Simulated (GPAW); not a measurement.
# MgTe: optical spectrum from first principles

Wanted: where MgTe starts to absorb, how strongly, and its refractive index.

Main program and level: GPAW 26.7.0; DFT, PBE, plane-wave PAW (GPAW data sets), scalar-relativistic, RPA, optical limit.

## 1. The starting structure

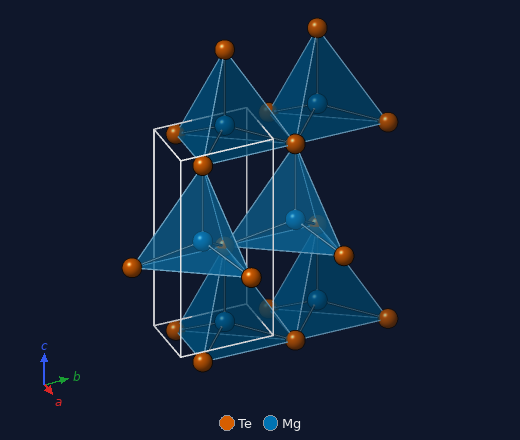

Start, viewed slightly off an axis; tellurium orange, magnesium blue. 1×2×1 cells are drawn. Some periodic images of atoms are drawn too.

## 2. Ground state

The self-consistent density comes first; it also tells whether there is a gap, which decides the occupations and the need for a Drude term.

This step: DFT, PBE, plane-wave PAW (GPAW data sets), scalar-relativistic, ground state (GPAW 26.7.0).

gs.py

```python
from ase import Atoms
from ase.dft.bandgap import bandgap
from gpaw import GPAW, PW, FermiDirac

atoms = Atoms(['Te', 'Te', 'Mg', 'Mg'],
              cell=[[4.520000000000, 0.000000000000, 0.000000000000],
                    [-2.260000000000, 3.914434825100, 0.000000000000],
                    [0.000000000000, 0.000000000000, 7.330000000000]],
              scaled_positions=[[0.666666666700, 0.333333333300, 0.885000000000],
                                [0.333333333300, 0.666666666700, 0.385000000000],
                                [0.666666666700, 0.333333333300, 0.500000000000],
                                [0.333333333300, 0.666666666700, 0.000000000000]],
              pbc=[True, True, True])
atoms.calc = GPAW(mode=PW(500), xc='PBE', kpts={'size': (6, 6, 3), 'gamma': True},
                  occupations=FermiDirac(0.05), maxiter=150, txt='gs.txt')
print('energy (eV)', atoms.get_potential_energy())
print('Fermi level (eV)', atoms.calc.get_fermi_level())
print('valence electrons', atoms.calc.get_number_of_electrons())
print('gap (eV)', bandgap(atoms.calc, output=None)[0])
print('direct gap (eV)', bandgap(atoms.calc, direct=True, output=None)[0])
atoms.calc.write('gs.gpw')
```

Run with:

```bash
$ OMP_NUM_THREADS=1 python gs.py
```

Numbers of over 12 decimals in the logs are rounded to 6 here.

The log of the run:

```text
__  _  _
 | _ |_)|_||  |
 |__||  | ||/\| - 26.7.0

Versions:
  Python: 3.12.14
  ASE:    3.29.0
  Numpy:  2.5.5
  Scipy:  1.18.1
  Libxc:  7.0.0

Input parameters:
  mode=PW(ecut=500.0),
  kpts=MonkhorstPack(size=(6, 6, 3), gamma=True),
  maxiter=150,
  occupations=Occupations(name='fermi-dirac', width=0.05, fixmagmom=False),
  xc=XC(name='PBE')

Diagonalizing LCAO Hamiltonian
Converting LCAO to pw mode

            Te

        Te  Mg

        Mg

Atoms  # Å, Bohr magnetons
|   | symbol |         x |        y |        z |    initial magnetic moments |
| 0 |     Te |  2.260000 | 1.304812 | 6.487050 | ( 0.0000,  0.0000,  0.0000) |
| 1 |     Te | -0.000000 | 2.609623 | 2.822050 | ( 0.0000,  0.0000,  0.0000) |
| 2 |     Mg |  2.260000 | 1.304812 | 3.665000 | ( 0.0000,  0.0000,  0.0000) |
| 3 |     Mg | -0.000000 | 2.609623 | 0.000000 | ( 0.0000,  0.0000,  0.0000) |

Unit cell  # Å
| periodic |         x |        y |        z |  lengths |     angles |
|      yes |  4.520000 | 0.000000 | 0.000000 | 4.520000 |  90.000000 |
|      yes | -2.260000 | 3.914435 | 0.000000 | 4.520000 |  90.000000 |
|      yes |  0.000000 | 0.000000 | 7.330000 | 7.330000 | 120.000000 |

Number of symmetries: 6
Symmetry operations  # r_c * U_cc + t_c -> r_c
|   | kind |            matrix            |
| 0 |  σ   |  1, 1, 0,  0,-1, 0,  0, 0, 1 |
| 1 |  E   |  1, 0, 0,  0, 1, 0,  0, 0, 1 |
| 2 |  C3  |  0, 1, 0, -1,-1, 0,  0, 0, 1 |
| 3 |  σ   |  0,-1, 0, -1, 0, 0,  0, 0, 1 |
| 4 |  σ   | -1, 0, 0,  1, 1, 0,  0, 0, 1 |
| 5 |  C3  | -1,-1, 0,  1, 0, 0,  0, 0, 1 |

BZ-sampling:
  Number of BZ points: 108
  Number of IBZ points: 17

  Monkhorst-Pack size: [6, 6, 3]
  Monkhorst-Pack shift: [0.083333, 0.083333, 0.0]

K-points  # in reciprocal-cell coordinates
|     |                                coordinates |     weight |
|   0 | (  0.00000000,   0.00000000,   0.00000000) | 0.00925926 |
|   1 | (  0.00000000,   0.00000000,   0.33333333) | 0.01851852 |
|   2 | (  0.16666667,   0.00000000,  -0.33333333) | 0.05555556 |
|   3 | (  0.16666667,   0.00000000,   0.00000000) | 0.05555556 |
|   4 | (  0.16666667,   0.00000000,   0.33333333) | 0.05555556 |
|   5 | (  0.33333333,  -0.16666667,   0.00000000) | 0.05555556 |
|   6 | (  0.33333333,  -0.16666667,   0.33333333) | 0.11111111 |
|   7 | (  0.33333333,   0.00000000,  -0.33333333) | 0.05555556 |
|   8 | (  0.33333333,   0.00000000,   0.00000000) | 0.05555556 |
|   9 | (  0.33333333,   0.00000000,   0.33333333) | 0.05555556 |
| ... |                                            |            |
|  16 | (  0.50000000,   0.50000000,   0.33333333) | 0.05555556 |

Plane wave coefficients: 3318
Cutoff: 500.0 eV

Spin-components: 1 (collinear spins)
Bands:           24
Projectors:      20
Spin-degeneracy: 2
Datatype:        complex128

Parallelization:
  kpt:    1
  domain: 1
  band:   1

Density:
  Valence electrons: 32.0
  Components: 1
  Grid points: [24 24 40]
  Charge: 0.0  # |e|

Potential:
  Grid points: [24 24 40]

species:
  Te:
    name:    Tellurium
    id:
    Z:       52.0
    valence: 6
    core:    46
    charge:  0.0  # [|e|]
    compensation charges:
      type: gauss
      rc: 0.36  # [Å]
      lmax: 2
    cutoffs:
      filter: 2.09  # [Å]
      core: 3.17  # [Å]
    projectors
    | kind |    occ | energy [eV] | rcut [Å] |
    |   5s |  2.000 |     -15.089 |    1.180 |
    |   5p |  4.000 |      -5.955 |    1.196 |
    |    s |        |      12.123 |    1.180 |
    |    p |        |      21.256 |    1.196 |
    |    d |        |       0.000 |    1.238 |

    Using partial waves for Te as LCAO basis

  Mg:
    name:    Magnesium
    id:
    Z:       12.0
    valence: 10
    core:    2
    charge:  0.0  # [|e|]
    compensation charges:
      type: gauss
      rc: 0.33  # [Å]
      lmax: 2
    cutoffs:
      filter: 1.86  # [Å]
      core: 0.54  # [Å]
    projectors
    | kind |    occ | energy [eV] | rcut [Å] |
    |   2s |  2.000 |     -79.840 |    1.090 |
    |   3s |  2.000 |      -4.705 |    1.090 |
    |   2p |  6.000 |     -46.613 |    1.085 |
    |   3p |  0.000 |      -1.330 |    1.085 |
    |    d |        |       0.000 |    1.037 |

    Using partial waves for Mg as LCAO basis

Reference energy: -380480.656645  # eV

eigensolver:
  PPCG
  Converge bands: occupied
  niter=2

density mixing:
  MSR1-Mixer
  Pratt-step length: 0.05
  Maximum mixing coefficient: 0.75
  Old densities: 10
  SVD Regularization: 0.005
  Good broyden scale: 1.0
  Trust region scale: 1.0
  Backstep threshold: 4.0
  History deletion threshold: 6.0
  Fourier metric: weight=20.0, sigma=0.015

occupation numbers:
  Fermi-Dirac:
    width: 0.0500  # eV

poisson solver:
  ecut: 4000.0  # eV

xc functional:
  name: PBE with 2 nearest neighbor stencil

convergence criteria:
- Maximum [total energy] change in last 3 cyles: 0.0005 eV / valence electron
- Maximum integral of absolute [dens]ity change: 0.0001 electrons / valence electron
- Maximum integral of absolute [eigenst]ate change: 4e-08 eV^2 / valence electron
maximum number of iterations: 150

SCF iterations
|iter     |      energy | eigst |  dens |
|iter:   1||  -13.317865 | +0.16 |       |
|iter:   2||  -13.272980 | -1.86 | -1.18 |
|iter:   3||  -13.072333 | -1.50 | -1.22 |
|iter:   4||  -13.085118 | -2.83 | -1.79 |
|iter:   5||  -13.087494c| -3.41 | -2.28 |
|iter:   6||  -13.087565c| -4.78 | -3.15 |
|iter:   7||  -13.087571c| -5.52 | -3.73 |
|iter:   8||  -13.087571c| -6.82 | -4.66c|
|iter:   9||  -13.087571c| -7.57c| -5.02c|

Converged in 9 steps
SCF loop duration: 16.693 s (1.855 s/step)
Energy contributions relative to reference atoms: (reference = -380480.656645)

Energy contributions:
  Kinetic:          27.853873
  Coulomb:         -25.280948
  Zero:              0.358371
  External:          0.000000
  Xc:              -16.018868
  Entropy:          -0.000000
  Spinorbit:         0.000000
  ----------------------------
  Free energy:     -13.087571
  Extrapolated:    -13.087571

dipole moment: (-0.000064, -0.000111, -4.149761)  # |e|*Ang

Fermi level: 3.483
Eigenvalues  # (at kpt = [0.000, 0.000, 0.000])
| band index |      eig [eV] | occ [0-2] |
|          0 |       -72.762 |     2.000 |
|        ... |               |           |
|          8 |        -7.937 |     2.000 |
|          9 |        -7.279 |     2.000 |
|         10 |        -0.913 |     2.000 |
|         11 |         1.839 |     2.000 |
|         12 |         1.839 |     2.000 |
|         13 |         2.342 |     2.000 |
|         14 |         2.342 |     2.000 |
|         15 |         2.494 |     2.000 |
|         16 |         5.067 |     0.000 |
|         17 |         5.413 |     0.000 |
|         18 |         7.711 |     0.000 |
|         19 |         7.711 |     0.000 |
|         20 |         8.129 |     0.000 |
|         21 |         8.683 |     0.000 |
|         22 |         8.683 |     0.000 |
|         23 |         9.732 |     0.000 |

Gap: 2.573 eV
Transition (v -> c):
  (s=0, k=0, n=15, [0.00, 0.00, 0.00]) -> (s=0, k=0, n=16, [0.00, 0.00, 0.00])
No difference between direct/indirect transitions

--- standard output ---
energy (eV) -13.087571
Fermi level (eV) 3.483425
valence electrons 32.0
gap (eV) 2.573084
direct gap (eV) 2.573084
```

Wall time 18 s (1 thread of Arm Neoverse V2, shared host); peak memory 0.18 GiB.

This step gave:

| Quantity | Value |
| --- | --- |
| energy | -13.09 eV |
| Fermi energy | 3.483 eV |
| gap on the k-mesh | 2.573 eV |
| direct gap on the mesh | 2.573 eV |
| electrons | 32 |

There is a gap, 2.57 eV on this mesh (points off the mesh can give less), so no carriers' term is needed.

## 3. Bands for the response

At the fixed density, many empty bands are solved on the mesh of the response, since the spectrum sums over them.

This step: DFT, PBE, plane-wave PAW (GPAW data sets), scalar-relativistic, bands at fixed density (GPAW 26.7.0).

nscf.py

```python
from ase.dft.bandgap import bandgap
from gpaw import GPAW, FermiDirac

calc = GPAW('gs.gpw').fixed_density(kpts={'size': (9, 9, 4), 'gamma': True}, nbands=80, convergence={'bands': 74},
                                    occupations=FermiDirac(0.001), txt='nscf.txt')
print('gap (eV)', bandgap(calc, output=None)[0])
print('direct gap (eV)', bandgap(calc, direct=True, output=None)[0])
print('top band over the Fermi level (eV)', min(calc.get_eigenvalues(kpt=k)[73] for k in range(len(calc.get_ibz_k_points()))) - calc.get_fermi_level())
calc.write('full.gpw', mode='all')
```

Run with:

```bash
$ OMP_NUM_THREADS=1 python nscf.py
```

The log of the run:

```text
Diagonalizing LCAO Hamiltonian
Converting LCAO to pw mode
convergence criteria:
- Maximum integral of absolute [eigenst]ate change: 4e-08 eV^2 / valence electron
maximum number of iterations: 150

SCF iterations
|iter     |      energy | eigst |  dens |
|iter:   1||             | +3.80 |       |
|iter:   2||             | +2.65 |       |
|iter:   3||             | +1.80 |       |
|iter:   4||             | +1.01 |       |
|iter:   5||             | +0.56 |       |
|iter:   6||             | +0.06 |       |
|iter:   7||             | -0.28 |       |
|iter:   8||             | -0.76 |       |
|iter:   9||             | -1.10 |       |
|iter:  10||             | -1.62 |       |
|iter:  11||             | -2.02 |       |
|iter:  12||             | -2.56 |       |
|iter:  13||             | -2.99 |       |
|iter:  14||             | -3.51 |       |
|iter:  15||             | -3.94 |       |
|iter:  16||             | -4.42 |       |
|iter:  17||             | -4.85 |       |
|iter:  18||             | -5.31 |       |
|iter:  19||             | -5.72 |       |
|iter:  20||             | -6.19 |       |
|iter:  21||             | -6.59 |       |
|iter:  22||             | -6.98 |       |
|iter:  23||             | -7.26 |       |
|iter:  24||             | -7.50c|       |
SCF steps: 24
  __  _  _
 | _ |_)|_||  |
 |__||  | ||/\| - 26.7.0

Versions:
  Python: 3.12.14
  ASE:    3.29.0
  Numpy:  2.5.5
  Scipy:  1.18.1
  Libxc:  7.0.0

Input parameters:
  mode=PW(ecut=500.0),
  convergence={'bands': 74},
  gpts=array([24, 24, 40]),
  kpts=MonkhorstPack(size=(9, 9, 4), gamma=True),
  maxiter=150,
  nbands=80,
  occupations=Occupations(name='fermi-dirac', width=0.001, fixmagmom=False),
  parallel={},
  xc=XC(name='PBE')

--- standard output ---
gap (eV) 2.573084
direct gap (eV) 2.573084
top band over the Fermi level (eV) 27.938151
```

The job ended after 6.3 min (1 thread; peak memory 0.38 GiB).

## 4. Dielectric function, RPA

Transitions between filled and empty bands, summed over the zone, give the optical response, so mesh, band count and broadening shape it.

The induced potential is part of this response.

This step: DFT, PBE, plane-wave PAW (GPAW data sets), scalar-relativistic, RPA, optical limit (GPAW 26.7.0).

df.py

```python
from gpaw.response.df import DielectricFunction

df = DielectricFunction('full.gpw', frequencies={'type': 'nonlinear', 'domega0': 0.03, 'omega2': 8},
                        ecut=50,
                        eta=0.15,
                        nbands=74,
                        txt='df.txt')
for direction in ['x', 'z']:
    df.get_dielectric_function(xc='RPA', direction=direction, filename=f'df_{direction}.csv')
```

Run with:

```bash
$ OMP_NUM_THREADS=1 python df.py
```

The log of the run:

```text
Using integrator: PointIntegrator
NonLinearFrequencyDescriptor(from 0.000 to 106.549 eV, 546 points)
Nonperiodic BCs:  [False False False]
Using integrator: PointIntegrator
NonLinearFrequencyDescriptor(from 0.000 to 106.549 eV, 546 points)
Nonperiodic BCs:  [False False False]

Calculating chi0 body with:
    Ground state adapter containing:
    Number of spins: 1
    Number of kpoints: 324
    Number of irreducible kpoints: 43
    Number of completely occupied states: 16
    Number of partially occupied states: 16

    Linear response parametrization:
    q_c: [0.0, 0.0, 0.0]
    Number of frequency points: 546
    Planewave cutoff: 50.0
    Number of bands: 74
    Number of planewaves: 99
    Broadening (eta): 0.15

Integrating chi0 body.

Symmetries of q_c:
    Direct symmetries (Uq -> q): 6
    Indirect symmetries (TUq -> q): 6
In total 12 allowed symmetries.

43 groups of equivalent kpoints. 86.728395% reduction.

Integral kind: spectral function

Calculating chi0 optical extensions with:
    Ground state adapter containing:
    Number of spins: 1
    Number of kpoints: 324
    Number of irreducible kpoints: 43
    Number of completely occupied states: 16
    Number of partially occupied states: 16

    Linear response parametrization:
    Number of frequency points: 546
    Planewave cutoff: 50.0
    Number of bands: 74
    Number of planewaves: 99
    Broadening (eta): 0.15
Integrating chi0 head and wings.

Symmetries of q_c:
    Direct symmetries (Uq -> q): 6
    Indirect symmetries (TUq -> q): 6
In total 12 allowed symmetries.

43 groups of equivalent kpoints. 86.728395% reduction.

Integral kind: spectral function wings
```

Run time: 35 s. Hardware: 1 thread; peak memory 0.48 GiB.

Numbers from this step:

* electronic dielectric constant ε∞, mean over x, y and z (by symmetry where fewer were run): 4.964
* main peak of Im epsilon, first axis: 4.518 eV

Values under the direct gap are tails of Lorentzian lines. Im ε against photon energy; read off at these points:

```tsv
photon energy (eV)	E ∥ x	E ∥ z
0.0	0	0
1.0	0.0484	0.0547
2.0	0.143	0.177
3.0	0.621	1.24
4.0	4.88	6.55
4.5	11.2	10.9
4.6	10.6	11.6
5.0	7.46	6.77
5.3	8.70	7.74
6.0	6.31	4.93
7.0	4.49	4.54
8.0	3.24	3.26
9.0	2.00	1.52
10.0	1.25	1.26
11.0	0.787	0.815
12.0	0.488	0.528
13.0	0.477	0.492
```

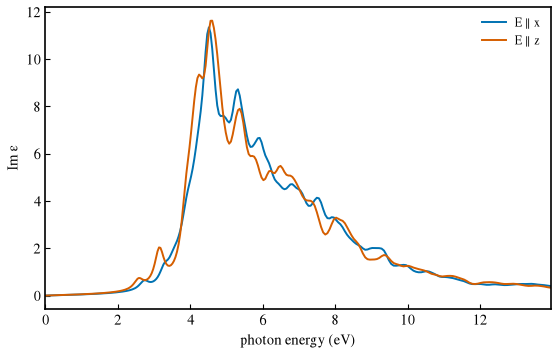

Im ε, plotted against photon energy.

Table of Re ε by photon energy:

```tsv
photon energy (eV)	E ∥ x	E ∥ z
0	4.91	5.07
1	5.06	5.24
2	5.64	5.92
3	7.06	7.71
4	9.51	10.7
5	2.85	0.994
6	-0.372	0.110
7	-0.723	-1.21
8	-1.31	-0.792
9	-0.956	-1.03
10	-0.888	-0.701
11	-0.496	-0.425
12	-0.155	-0.114
13	0.141	0.0100
```

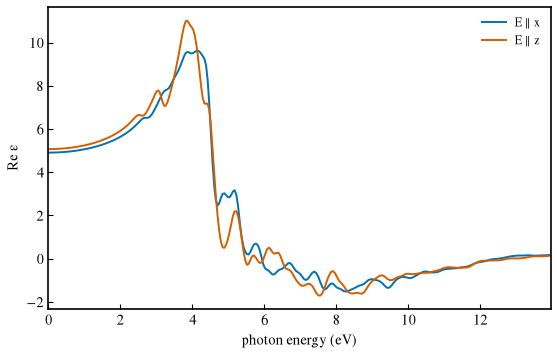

Re ε, plotted against photon energy.

Values under the direct gap are tails of Lorentzian lines. Table of Im ε, E ∥ x by photon energy; read off at these points:

```tsv
photon energy (eV)	without local fields	with local fields
0.0	0	0
1.0	0.0639	0.0484
2.0	0.187	0.143
3.0	0.780	0.621
4.0	6.69	4.88
4.5	15.3	11.2
5.0	10.6	7.46
5.3	12.3	8.70
6.0	8.21	6.31
7.0	5.14	4.49
8.0	2.85	3.24
9.0	1.71	2.00
10.0	0.928	1.25
11.0	0.638	0.787
12.0	0.461	0.488
13.0	0.525	0.477
```

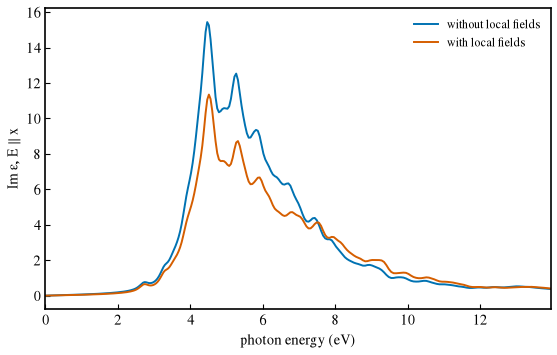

Im ε, E ∥ x, plotted against photon energy.

The loss function −Im 1/ε at q → 0 has structure finer than the step of the table below, so its rows give means over 1 eV, whole bins alone (the curve runs from 0 to 14.0 eV). Peaks (eV: height): E ∥ x 12.7: 2.22.

Values under the direct gap are tails of Lorentzian lines. The loss function −Im 1/ε at q → 0 by energy loss; means over each step:

```tsv
energy loss (eV)	E ∥ x	E ∥ z
1	0.00191	0.00202
2	0.00481	0.00595
3	0.0159	0.0210
4	0.0421	0.0428
5	0.109	0.117
6	0.170	0.183
7	0.227	0.209
8	0.268	0.288
9	0.378	0.409
10	0.569	0.593
11	0.887	0.900
12	1.79	1.59
13	1.99	2.12
```

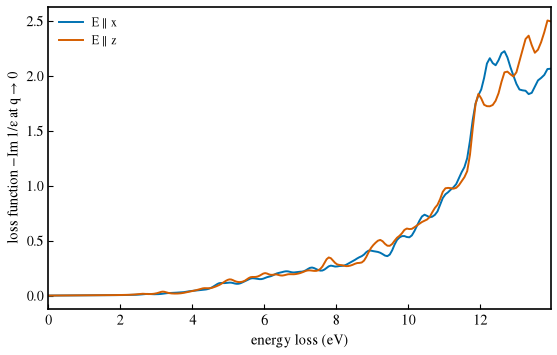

Loss function −Im 1/ε at q → 0, plotted against energy loss.

The refractive index n and extinction k by photon energy:

```tsv
photon energy (eV)	n, E ∥ x	k, E ∥ x	n, E ∥ z	k, E ∥ z
0	2.22	0	2.25	0
2	2.38	0.0302	2.43	0.0365
4	3.18	0.768	3.40	0.962
6	1.72	1.83	1.59	1.55
8	1.05	1.55	1.13	1.44
10	0.568	1.10	0.607	1.03
12	0.423	0.577	0.462	0.572
```

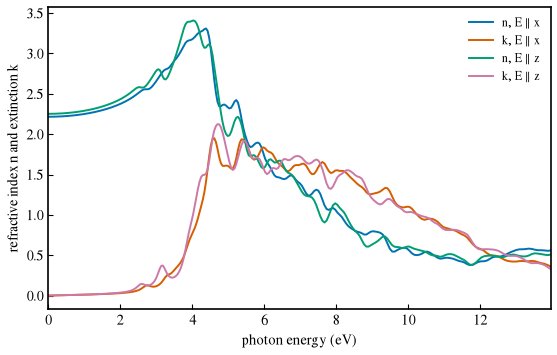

Refractive index n and extinction k, plotted against photon energy.

At chosen wavelengths:

```tsv
wavelength (nm)	n x	k x	R (%) x	1/α x	n z	k z	R (%) z	1/α z
1550	2.24	0.008	14.6	15 µm	2.28	0.009	15.2	13 µm
1064	2.26	0.013	15.0	6.5 µm	2.30	0.014	15.6	5.9 µm
800	2.30	0.019	15.6	3.3 µm	2.35	0.022	16.2	2.9 µm
633	2.37	0.029	16.5	1.7 µm	2.42	0.035	17.3	1.5 µm
532	2.45	0.046	17.7	912 nm	2.53	0.068	18.8	624 nm
308	3.19	0.793	29.8	31 nm	3.41	1.016	33.4	24 nm
193	1.46	1.627	32.8	9.4 nm	1.67	1.613	31.4	9.5 nm
```

Below the direct gap, k and the depth come from the tails of the Lorentzian lines, not from transitions.

Rows near the edge hang on the gap, which this functional as a rule makes too small, and phonon-assisted absorption is left out.

At 1064 nm the birefringence n(z) − n(x) is +0.041: the crystal is uniaxial positive at this level.

## 5. Results

- electronic dielectric constant ε∞, mean over x, y and z (by symmetry where fewer were run) (RPA): 4.96
- main peak of Im epsilon, first axis: 4.52 eV

At this level (PBE, RPA) MgTe has a mean ε∞ = 4.96 and n = 2.24 at 1550 nm (E ∥ x), and Im ε peaks at 4.5 eV (E ∥ x). On the mesh the gap is 2.57 eV and the least direct gap 2.57 eV. Local fields change the static value along x from 5.91 to 4.91 (-17 %). Distinct maxima of Im ε, read by a parabola through the highest points, lie at 4.52 eV (11) and 5.31 eV (8.7) for E ∥ x. The static values by axis are 4.91 (x), 5.07 (z). At 1064 nm the birefringence n(z) − n(x) is +0.041: the crystal is uniaxial positive at this level. Excitons and phonon-assisted transitions are missing; PBE gaps are as a rule too small, which pulls the onset down and ε∞ up. Spin-orbit coupling is left out although heavy atoms are present. The sum runs over mesh points, so small or evenly spaced maxima can still be ripples of the mesh.

[Machine, clock and banner lines and Python warnings are left out of the logs.]

[Logs are printed without paths, hosts, clocks, repeated set-up lines and the standing remarks that a program may print on its own settings, such as how far it seeks lower states.]

[Hosts, paths, dates, database ids (printed as entryN), source tags and the programs' standing remarks are cut or masked in the printed files.]
